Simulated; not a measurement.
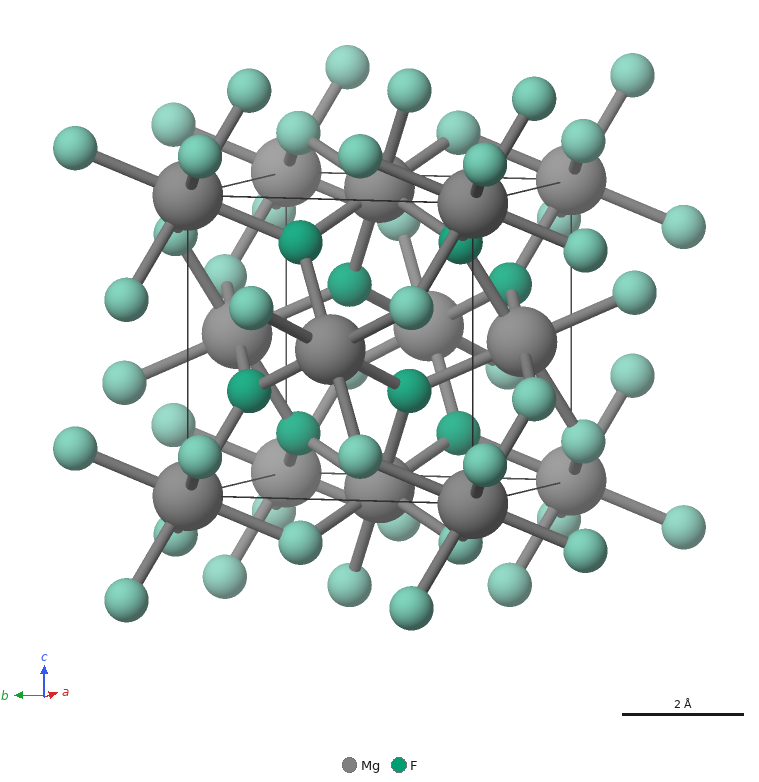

Fig. 1: The input geometry (ball-and-stick view of the cell of the calculation, seen at an oblique angle; neighbours outside the cell are drawn fainter). Near neighbours in the crystal (not all of them lie inside the picture): Mg has 6 F at 2.05 Å; F has 3 Mg at 2.05 Å.

## Geometry relaxation, with input and output: MgF2

System: MgF2 (Pa-3, 12 atoms in the cell).
Method: DFT, PBE, plane-wave PAW, default files, scalar-relativistic, no spin polarisation.

The structure derives from a Materials Project entry. It belongs to a series of runs on one base structure; here: ions relaxed at fixed cell.

The input:
```yaml
crystal:
  lattice:
    - [5.012339, 0.0, 0.0]
    - [0.0, 5.012339, 0.0]
    - [0.0, 0.0, 5.012339]
  atoms:
    - { symbol: Mg, position: [0.0, 0.5, 0.5] }
    - { symbol: Mg, position: [0.5, 0.5, 0.0] }
    - { symbol: Mg, position: [0.5, 0.0, 0.5] }
    - { symbol: Mg, position: [0.0, 0.0, 0.0] }
    - { symbol: F, position: [0.339927, 0.160073, 0.839927] }
    - { symbol: F, position: [0.160073, 0.839927, 0.339927] }
    - { symbol: F, position: [0.839927, 0.339927, 0.160073] }
    - { symbol: F, position: [0.660073, 0.660073, 0.660073] }
    - { symbol: F, position: [0.339927, 0.339927, 0.339927] }
    - { symbol: F, position: [0.160073, 0.660073, 0.839927] }
    - { symbol: F, position: [0.839927, 0.160073, 0.660073] }
    - { symbol: F, position: [0.660073, 0.839927, 0.160073] }
kpoints:
  mp_grid: { grid: [6, 6, 6] }
scf:
  occupations: { method: fermi_dirac, width: 0.01 }
hamiltonian:
  xc: pbe
  pseudopotentials: { kind: paw }
output:
  forces: true
  stress: true
  populations: true
  efg: { quadrupole_moments_barn: { Mg: 0.1994 }, contact_densities: true }
relax:
  f_tol: 0.02
  max_steps: 60
```

Command:
```bash
dft run input.yaml --threads 1 --pin off --max-ram 3072MiB --backend cpu --events-out ev --progress --plain --runs-dir out
```

What the program printed:
```
Warning: output.stress: scf.convergence.dr2_threshold = 1e-7 eV (the SCF's general default) is looser than the 1.2e-9 eV advised for a printed stress (1e-10 eV for each atom of the cell: 12). What an SCF threshold leaves in a stress goes as its square root, and in the free energy as the threshold itself, and one threshold admits the most on a small cell: of the crystals measured, under no hybrid functional and no lock of the moments, on runs that ended without the residual-converged pass, on stresses that held no estimate of that error, the worst erred by over 100 MPa in a component at 1e-7 eV an atom and by under 5 at 1e-10. Every solve of this run answers to scf.convergence.dr2_threshold, and the tensor of one is reported: a single SCF on the reported geometry and on this run's grids (its basis.xc_grid and basis.ecutrho_ratio typed), with scf.convergence.dr2_threshold at 1.2e-9 eV or tighter, prints it and tightens no other solve. Else set scf.convergence.dr2_threshold to 1.2e-9 eV or tighter. The threshold is an SCF's pass mark: one that does not reach it within its budget of iterations ends unconverged, or closes short of it on a stop that the run arms, and scf.convergence.dr2_threshold's page says what that costs each kind of run
Engine: dft, aarch64-unknown-linux-gnu
Pseudopotentials: kind: paw
Pseudopotential: Mg, paw, valence charge 10, recommended cutoff 420 eV (normal), Mg.paw
Pseudopotential: F, paw, valence charge 7, recommended cutoff 420 eV (normal), F.paw
Functional definition: PBE
  parameter kappa = 0.804
  parameter beta = 0.06672455060314922
  exchange = pbe_x(kappa = kappa, mu = beta*pi^2/3)
  correlation = pbe_c(beta = beta)
Crystal: 12 atoms, lattice volume = 125.928 Å³
Basis set: ecut = 420 eV, 2517 PW (Γ), exchange–correlation on 72×72×72 points (8 copies of the dense FFT grid, shifted against one another)
Bands: 60, of which v1, the nominal top of the filled ones, is band 48 counted from 1 (47 counted from 0)
Symmetry: 24 space group operations
Space group: Pa-3 (ITA 205), of the structure as read, at distance tolerance 5.0e-5 Å
k-points: 24 of 216
Non-local potential: Mg, projectors of the file, l = 0: 3, l = 1: 2, l = 2: 1
Non-local potential: F, projectors of the file, l = 0: 2, l = 1: 2, l = 2: 1
PAW form: soft (Blöchl's): semilocal exchange-correlation on the pseudo side does not see the compensation charge
PAW one-centre angular grid: Mg, 110 points (default); XC on 64 Gauss nodes
PAW one-centre angular grid: F, 110 points (default); XC on 64 Gauss nodes
Initial density: superposition of atomic densities (neutral atoms: chi_scale 0, normalization atom), corrected by the library's trained network
Initial wavefunctions: pseudopotential atomic-orbital guess
Functional: x = pbe(κ = 0.804, μ = 0.2195149727645171), c = pbe(β = 0.06672455060314922)
SCF iter   1: F=—  HF=-14181.414511 eV  |F-HF|=—  |Δ(HF+E_count)|=         —  Δρ=7.42e-4  dr2=2.60e-4  ethr=1.77e-3  ⟨swp⟩=6.6  Hψ=6205  notcnv=0  defer=20
preconditioner: auto → Resta (q_TF=auto, 2.608 Å⁻¹)  ε∞=2.9  [insulator: Δε(μ)=6.733 eV  Ē_g=19.236 eV  σ=0.010 eV  W_gap=1.00  n_scr=32 (ndim 8)  ℏωp=26.5 eV  f_vac=0.012  D(μ)=0.00/eV (n_scr^D=0)  ε∞_Penn≈2.9]
SCF iter   2: F=—  HF=-14181.415242 eV  |F-HF|=—  |Δ(HF+E_count)|=   7.31e-4  Δρ=4.27e-4  dr2=9.61e-5  ethr=2.70e-7  ⟨swp⟩=2.6  Hψ=3070  notcnv=0  defer=144
SCF iter   3: F=—  HF=-14181.415621 eV  |F-HF|=—  |Δ(HF+E_count)|=   3.79e-4  Δρ=1.38e-4  dr2=1.36e-5  ethr=1.00e-7  ⟨swp⟩=2.0  Hψ=2208  notcnv=0  defer=144
iter 4 did not close the SCF: its close was put off for the readings that it lacked (scf_convergence_deferred on its scf_iter line)
SCF iter   4: F=-14181.415618 eV  HF=-14181.415617 eV  |F-HF|=9.20e-7  |Δ(HF+E_count)|=   3.71e-6  Δρ=3.31e-5  dr2=6.26e-7  ethr=1.42e-8  ⟨swp⟩=2.0  Hψ=1941  notcnv=0  defer=144
iter 5 did not close the SCF: its close was put off for the readings that it lacked (scf_convergence_deferred on its scf_iter line)
SCF iter   5: F=-14181.415618 eV  HF=-14181.415618 eV  |F-HF|=1.00e-7  |Δ(HF+E_count)|=   9.29e-7  Δρ=8.88e-6  dr2=6.90e-8  ethr=6.52e-10  ⟨swp⟩=2.0  Hψ=1971  notcnv=0  defer=144
SCF iter   6: F=-14181.415618 eV  HF=-14181.415618 eV  |F-HF|=3.41e-9  |Δ(HF+E_count)|=   1.08e-7  Δρ=1.96e-6  dr2=3.19e-9  ethr=7.19e-11  ⟨swp⟩=1.0  Hψ=4033  notcnv=0
SCF 1 converged in 6 iterations: F = -14181.415618 eV  dr2 = 3.19e-9
  greatest PAW one-centre occupation: 1.000 electrons in one spin orbital (limit 2), on the Mg atom at site 2 (counted from 0), in its partial waves of l = 0
relax step   1: F+E_penalty+E_count = -14181.41561809 eV  Δ(F+E_penalty+E_count) = +0.000e0 eV  max|allowed force component| = 1.956e-5 eV/Å  Δτ_max = 0.0000 Å  (6 SCF iters, dr2 threshold 1.00e-5 eV, accepted)
Initial density: handed on by an earlier stage of this run
Initial wavefunctions: those handed on with the density
iter 1 solved again at ethr=4.06e-12 eV; its pass at ethr=3.10e-3 eV (dr2=3.90e-9 eV) is discarded
SCF iter   1: F=—  HF=-14181.415778 eV  |F-HF|=—  |Δ(HF+E_count)|=         —  Δρ=2.63e-6  dr2=4.04e-9  ethr=4.06e-12  ⟨swp⟩=1.9  Hψ=4064  notcnv=0  defer=144
preconditioner: auto → Resta (q_TF=auto, 2.608 Å⁻¹)  ε∞=2.9  [insulator: Δε(μ)=6.734 eV  Ē_g=19.236 eV  σ=0.010 eV  W_gap=1.00  n_scr=32 (ndim 8)  ℏωp=26.5 eV  f_vac=0.012  D(μ)=0.00/eV (n_scr^D=0)  ε∞_Penn≈2.9]
SCF iter   2: F=—  HF=-14181.415618 eV  |F-HF|=—  |Δ(HF+E_count)|=   1.60e-4  Δρ=1.19e-6  dr2=1.07e-9  ethr=4.06e-12  ⟨swp⟩=4.0  Hψ=4011  notcnv=0
SCF iter   3: F=-14181.415618 eV  HF=-14181.415618 eV  |F-HF|=8.08e-10  |Δ(HF+E_count)|=   1.58e-9  Δρ=6.39e-7  dr2=4.23e-10  ethr=1.11e-12  ⟨swp⟩=1.0  Hψ=3316  notcnv=0
SCF 2 converged in 3 iterations: F = -14181.415618 eV  dr2 = 4.23e-10
  greatest PAW one-centre occupation: 1.000 electrons in one spin orbital (limit 2), on the Mg atom at site 1 (counted from 0), in its partial waves of l = 0
relax step   2: F+E_penalty+E_count = -14181.41561809 eV  Δ(F+E_penalty+E_count) = -1.019e-9 eV  max|allowed force component| = 1.887e-5 eV/Å  Δτ_max = 0.0000 Å  (3 SCF iters, accepted)
NSCF: frozen V_eff on 24 k-points
the band table was solved once a step of the walk had ended and its energy, with any forces and stress, was formed, with the checks that follow a solve (6027 applications of the Hamiltonian). They found nothing against the state; the energy, forces and stress were not computed again (output.eigenvalues in the input reference)
SCF converged after 3 iterations
Free energy (F): -14181.415618 eV
Harris-Foulkes:  -14181.415618 eV  (|F-HF|=8.08e-10)
Internal energy: -14181.415618 eV  (E = F + TS)
E sigma→0 (E₀):  -14181.415618 eV
Fermi energy:    6.437972 eV
--- Per-component energies (eV) ---
  E_band       = -1583.707542
  E_kinetic    = 1971.191779
  E_local      = -10012.926560  (includes V_loc(G=0)·N_el)
  E_nonlocal   = 967.251564
  E_hartree    = 3555.547194
  E_xc         = -760.812979
  E_vxc        = -976.216363  (∫ρ·V_xc dr)
  E_paw        = -2776.550400  (= ΣΔE_a)
  E_vpaw       = -644.119904  (= ΣTr[D̂ρ^β])
  E_aug_tail   = 0.016710  (compensation charges beyond the density's cutoff)
  E_ewald      = -7125.132926
  E_smearing   = -0.000000  (= −TS)
  E_closure    = -0.000000  (closes the sum)
  Σ components = -14181.415618   (vs F -14181.415618, Δ=0.00e0)
--- Forces (eV/Å), atoms counted from 1 ---
  atom   1  Mg     0.00000000    -0.00000000     0.00000000
  atom   2  Mg     0.00000000    -0.00000000     0.00000000
  atom   3  Mg     0.00000000    -0.00000000     0.00000000
  atom   4  Mg     0.00000000    -0.00000000    -0.00000000
  atom   5  F     -0.00001887     0.00001887    -0.00001887
  atom   6  F      0.00001887    -0.00001887    -0.00001887
  atom   7  F     -0.00001887    -0.00001887     0.00001887
  atom   8  F      0.00001887     0.00001887     0.00001887
  atom   9  F     -0.00001887    -0.00001887    -0.00001887
  atom  10  F      0.00001887     0.00001887    -0.00001887
  atom  11  F     -0.00001887     0.00001887     0.00001887
  atom  12  F      0.00001887    -0.00001887     0.00001887
  max |Σ_I F_I| component: 1.16e-18 eV/Å
--- Stress (GPa, compression-positive) ---
        0.185554      -0.000000       0.000000
       -0.000000       0.185554       0.000000
        0.000000       0.000000       0.185554
  P = ⅓ Tr σ = 0.1856 GPa (1.856 kbar)
--- PAW observables at the nuclei: V_zz in 10²¹ V/m², potentials from the cell's mean, atoms counted from 1 ---
  atom   1  Mg V_zz =    +1.333428   η = 0.0000   by run symmetry: allowed   C_q = +6.4291 MHz
            electrostatic potential = -1100.622051 V   contact ρ = 7795.106994 e/Å³
  atom   2  Mg V_zz =    +1.333428   η = 0.0000   by run symmetry: allowed   C_q = +6.4291 MHz
            electrostatic potential = -1100.622051 V   contact ρ = 7795.106994 e/Å³
  atom   3  Mg V_zz =    +1.333428   η = 0.0000   by run symmetry: allowed   C_q = +6.4291 MHz
            electrostatic potential = -1100.622051 V   contact ρ = 7795.106994 e/Å³
  atom   4  Mg V_zz =    +1.333428   η = 0.0000   by run symmetry: allowed   C_q = +6.4291 MHz
            electrostatic potential = -1100.622051 V   contact ρ = 7795.106994 e/Å³
  atom   5  F  V_zz =    -5.087777   η = 0.0000   by run symmetry: allowed
            electrostatic potential = -736.850196 V   contact ρ = 3125.864100 e/Å³
  atom   6  F  V_zz =    -5.087777   η = 0.0000   by run symmetry: allowed
            electrostatic potential = -736.850196 V   contact ρ = 3125.864100 e/Å³
  atom   7  F  V_zz =    -5.087777   η = 0.0000   by run symmetry: allowed
            electrostatic potential = -736.850196 V   contact ρ = 3125.864100 e/Å³
  atom   8  F  V_zz =    -5.087777   η = 0.0000   by run symmetry: allowed
            electrostatic potential = -736.850196 V   contact ρ = 3125.864100 e/Å³
  atom   9  F  V_zz =    -5.087777   η = 0.0000   by run symmetry: allowed
            electrostatic potential = -736.850196 V   contact ρ = 3125.864100 e/Å³
  atom  10  F  V_zz =    -5.087777   η = 0.0000   by run symmetry: allowed
            electrostatic potential = -736.850196 V   contact ρ = 3125.864100 e/Å³
  atom  11  F  V_zz =    -5.087777   η = 0.0000   by run symmetry: allowed
            electrostatic potential = -736.850196 V   contact ρ = 3125.864100 e/Å³
  atom  12  F  V_zz =    -5.087777   η = 0.0000   by run symmetry: allowed
            electrostatic potential = -736.850196 V   contact ρ = 3125.864100 e/Å³
--- Band table (eV; the first three rows and the last of 24) ---
  k-point 0: bands = ["-68.1810", "-68.1800", "-68.1800", "-68.1800", "-34.9754", "-34.9722", "-34.9722", "-34.9722", "-34.9332", "-34.9332", "-34.9332", "-34.9225", "-34.9225", "-34.9199", "-34.9199", "-34.9199", "-17.6441", "-16.9020", "-16.9020", "-16.9020", "-16.7311", "-16.7311", "-16.7311", "-16.3955", "-0.3141", "-0.3141", "-0.3141", "0.2119", "0.2119", "0.2119", "0.5476", "0.5476", "0.9913", "0.9913", "0.9913", "1.9779", "2.1713", "2.1713", "2.2425", "2.2425", "2.2425", "2.2593", "2.2593", "2.2593", "2.8064", "3.0615", "3.0615", "3.0615", "9.7952", "15.4663", "15.4663", "15.4663", "16.2115", "16.2115", "16.2115", "18.0221", "18.0221", "18.0221", "18.0992", "18.0992"]
  k-point 1: bands = ["-68.1809", "-68.1801", "-68.1800", "-68.1800", "-34.9751", "-34.9724", "-34.9721", "-34.9720", "-34.9328", "-34.9326", "-34.9326", "-34.9233", "-34.9224", "-34.9207", "-34.9206", "-34.9201", "-17.6023", "-16.9726", "-16.8907", "-16.8858", "-16.7426", "-16.7250", "-16.7090", "-16.4184", "-0.3848", "-0.2700", "-0.1561", "0.1065", "0.2496", "0.2970", "0.4511", "0.6693", "0.9687", "0.9736", "1.1642", "1.8829", "2.0257", "2.0974", "2.1998", "2.2086", "2.2174", "2.2748", "2.2995", "2.4066", "2.7353", "2.9956", "3.0256", "3.0543", "10.1123", "14.5078", "15.4526", "15.6379", "16.1648", "16.3058", "16.9359", "17.5496", "17.6759", "17.8534", "18.0778", "18.2618"]
  k-point 2: bands = ["-68.1808", "-68.1803", "-68.1800", "-68.1800", "-34.9744", "-34.9728", "-34.9717", "-34.9717", "-34.9316", "-34.9312", "-34.9308", "-34.9254", "-34.9225", "-34.9222", "-34.9219", "-34.9206", "-17.4849", "-17.1301", "-16.8597", "-16.8424", "-16.7740", "-16.7412", "-16.6484", "-16.4809", "-0.4503", "-0.2492", "0.0017", "0.2828", "0.3087", "0.3494", "0.4724", "0.7936", "0.8940", "0.9904", "1.5025", "1.6034", "1.7031", "1.9062", "2.1020", "2.2171", "2.2225", "2.2357", "2.3430", "2.5481", "2.6116", "2.9255", "2.9806", "3.0338", "10.9324", "13.2533", "15.5203", "16.0171", "16.0588", "16.5264", "16.8831", "17.1774", "17.2709", "17.4075", "18.0669", "18.3060"]
  k-point 23: bands = ["-68.1803", "-68.1803", "-68.1803", "-68.1803", "-34.9736", "-34.9736", "-34.9736", "-34.9736", "-34.9310", "-34.9310", "-34.9310", "-34.9310", "-34.9198", "-34.9198", "-34.9198", "-34.9198", "-16.8990", "-16.8990", "-16.8990", "-16.8990", "-16.8594", "-16.8594", "-16.8594", "-16.8594", "0.0349", "0.0349", "0.0349", "0.0349", "0.8309", "0.8309", "0.8309", "0.8309", "1.2882", "1.2882", "1.2882", "1.2882", "1.7997", "1.7997", "1.7997", "1.7997", "2.1598", "2.1598", "2.1598", "2.1598", "2.5917", "2.5917", "2.5917", "2.5917", "14.6998", "14.6998", "14.6998", "14.6998", "14.7898", "14.7898", "14.7898", "14.7898", "18.8487", "18.8487", "18.8487", "18.8487"]
--- Relaxed structure (2 steps of the walk, 2 accepted, 0 SCFs on fresh bases) ---
  F+E_penalty+E_count = -14181.41561809 eV   max|allowed force component| = 1.887e-5 eV/Å
  atoms:
    - { symbol: Mg, position: [0.0, 0.49999999999999994, 0.49999999999999994] }
    - { symbol: Mg, position: [0.49999999999999994, 0.49999999999999994, 0.0] }
    - { symbol: Mg, position: [0.49999999999999994, 0.0, 0.49999999999999994] }
    - { symbol: Mg, position: [0.0, 0.0, 0.0] }
    - { symbol: F, position: [0.339927, 0.160073, 0.839927] }
    - { symbol: F, position: [0.160073, 0.839927, 0.339927] }
    - { symbol: F, position: [0.839927, 0.339927, 0.160073] }
    - { symbol: F, position: [0.6600729999999999, 0.6600729999999999, 0.6600729999999999] }
    - { symbol: F, position: [0.339927, 0.339927, 0.339927] }
    - { symbol: F, position: [0.160073, 0.6600729999999999, 0.839927] }
    - { symbol: F, position: [0.839927, 0.160073, 0.6600729999999999] }
    - { symbol: F, position: [0.6600729999999999, 0.839927, 0.160073] }
--- Löwdin populations: 12 sites ---
  site symbol       q [e]
     0     Mg      8.3537
     1     Mg      8.3537
     2     Mg      8.3537
     3     Mg      8.3537
     4      F      7.7721
     5      F      7.7721
     6      F      7.7721
     7      F      7.7721
     8      F      7.7721
     9      F      7.7721
    10      F      7.7721
    11      F      7.7721
  spilling = 0.004251 (of n_electrons = 96.000000)
```

File populations.tsv:
```
# site	symbol	l	j	q
# orbitals = lowdin
# n_electrons = 96.000000
# spilling = 0.004251
0	Mg	0_2S	-	1.998597
0	Mg	0_3S	-	0.355213
0	Mg	1_2P	-	5.999873
1	Mg	0_2S	-	1.998597
1	Mg	0_3S	-	0.355213
1	Mg	1_2P	-	5.999873
2	Mg	0_2S	-	1.998597
2	Mg	0_3S	-	0.355213
2	Mg	1_2P	-	5.999873
3	Mg	0_2S	-	1.998597
3	Mg	0_3S	-	0.355213
3	Mg	1_2P	-	5.999873
4	F	0_2S	-	1.930049
4	F	1_2P	-	5.842096
5	F	0_2S	-	1.930049
5	F	1_2P	-	5.842096
6	F	0_2S	-	1.930049
6	F	1_2P	-	5.842096
7	F	0_2S	-	1.930049
7	F	1_2P	-	5.842096
8	F	0_2S	-	1.930049
8	F	1_2P	-	5.842096
9	F	0_2S	-	1.930049
9	F	1_2P	-	5.842096
10	F	0_2S	-	1.930049
10	F	1_2P	-	5.842096
11	F	0_2S	-	1.930049
11	F	1_2P	-	5.842096
```

Trajectory as extended XYZ (Å, eV, eV/Å), 2 frames, from step=1 to step=2:
```
12
Lattice="5.0123 0.0000 0.0000 0.0000 5.0123 0.0000 0.0000 0.0000 5.0123" Properties=species:S:1:pos:R:3:forces:R:3 step=1 energy=-14181.41562
Mg    0.0000    2.5062    2.5062    0.0000   0.0000   0.0000
Mg    2.5062    2.5062    0.0000    0.0000   0.0000   0.0000
Mg    2.5062    0.0000    2.5062    0.0000   0.0000   0.0000
Mg    0.0000    0.0000    0.0000    0.0000   0.0000   0.0000
F     1.7038    0.8023    4.2100    0.0000   0.0000   0.0000
F     0.8023    4.2100    1.7038    0.0000   0.0000   0.0000
F     4.2100    1.7038    0.8023    0.0000   0.0000   0.0000
F     3.3085    3.3085    3.3085    0.0000   0.0000   0.0000
F     1.7038    1.7038    1.7038    0.0000   0.0000   0.0000
F     0.8023    3.3085    4.2100    0.0000   0.0000   0.0000
F     4.2100    0.8023    3.3085    0.0000   0.0000   0.0000
F     3.3085    4.2100    0.8023    0.0000   0.0000   0.0000
12
Lattice="5.0123 0.0000 0.0000 0.0000 5.0123 0.0000 0.0000 0.0000 5.0123" Properties=species:S:1:pos:R:3:forces:R:3 step=2 energy=-14181.41562
Mg    0.0000    2.5062    2.5062    0.0000   0.0000   0.0000
Mg    2.5062    2.5062    0.0000    0.0000   0.0000   0.0000
Mg    2.5062    0.0000    2.5062    0.0000   0.0000   0.0000
Mg    0.0000    0.0000    0.0000    0.0000   0.0000   0.0000
F     1.7038    0.8023    4.2100    0.0000   0.0000   0.0000
F     0.8023    4.2100    1.7038    0.0000   0.0000   0.0000
F     4.2100    1.7038    0.8023    0.0000   0.0000   0.0000
F     3.3085    3.3085    3.3085    0.0000   0.0000   0.0000
F     1.7038    1.7038    1.7038    0.0000   0.0000   0.0000
F     0.8023    3.3085    4.2100    0.0000   0.0000   0.0000
F     4.2100    0.8023    3.3085    0.0000   0.0000   0.0000
F     3.3085    4.2100    0.8023    0.0000   0.0000   0.0000
```

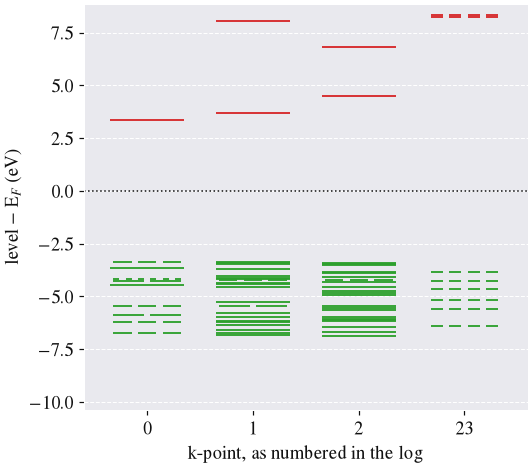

Fig. 2: Kohn–Sham levels near the Fermi level (dotted) at the few k-points that the log prints; levels within 0.02 eV of each other stand side by side. Among these points the highest filled and lowest empty levels are 6.73 eV apart, which is the gap on the mesh.

Key numbers:

```csv
quantity,value
outcome,converged
space group (tolerance 0.01 Å),Pa-3 (205)
electrons treated,96
free energy,−14181.4156 eV
Fermi energy,6.438 eV
gap on the k-point mesh,6.73 eV
pressure,0.19 GPa
final volume,125.93 Å³
field gradient V_zz (10²¹ V/m²),"Mg 1.33, Mg 1.33, Mg 1.33, Mg 1.33, F −5.09, F −5.09, F −5.09, F −5.09 (the first 8 of 12 sites)"
largest force (length of the vector) at the end,under 0.001 eV/Å
final cell,"a = 5.012 Å, b = 5.012 Å, c = 5.012 Å, α = 90.00°, β = 90.00°, γ = 90.00°"
hardware,"1 thread of Arm Neoverse V2, 24 GiB of memory available, shared host"
wall time,16 s
peak memory,0.43 GiB
```

Notes:

The program warns: the SCF threshold is looser than advised for the printed stress.
